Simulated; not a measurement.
# Structure of MgSc

MgSc (space group Pm3̄m, No. 221); a = 3.563 Å. This is the relaxed structure, by PBEsol.

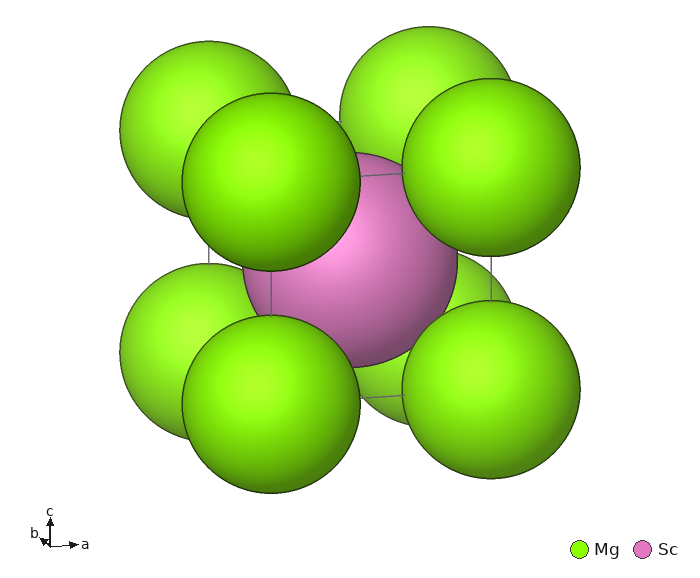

Balls are drawn so that nearest neighbours touch.

Around each Mg lie eight Sc, at the corners of a regular cube, 3.09 Å away. Around each Sc lie eight Mg and six Sc, eight at 3.09 Å and six at 3.56 Å.

The conventional cell holds 1 formula unit in 45.2 Å³, which makes a density of 2.54 g/cm³. The structure is taken as given: this run doesn't tell whether it is the form that the compound takes at room conditions.

Cost of the run (cell relaxation, PBEsol, MgSc, 2 atoms, k-mesh 11×11×11, cutoff 420 eV): 4.2 s of wall time on 4 threads of Arm Neoverse N1, shared host.
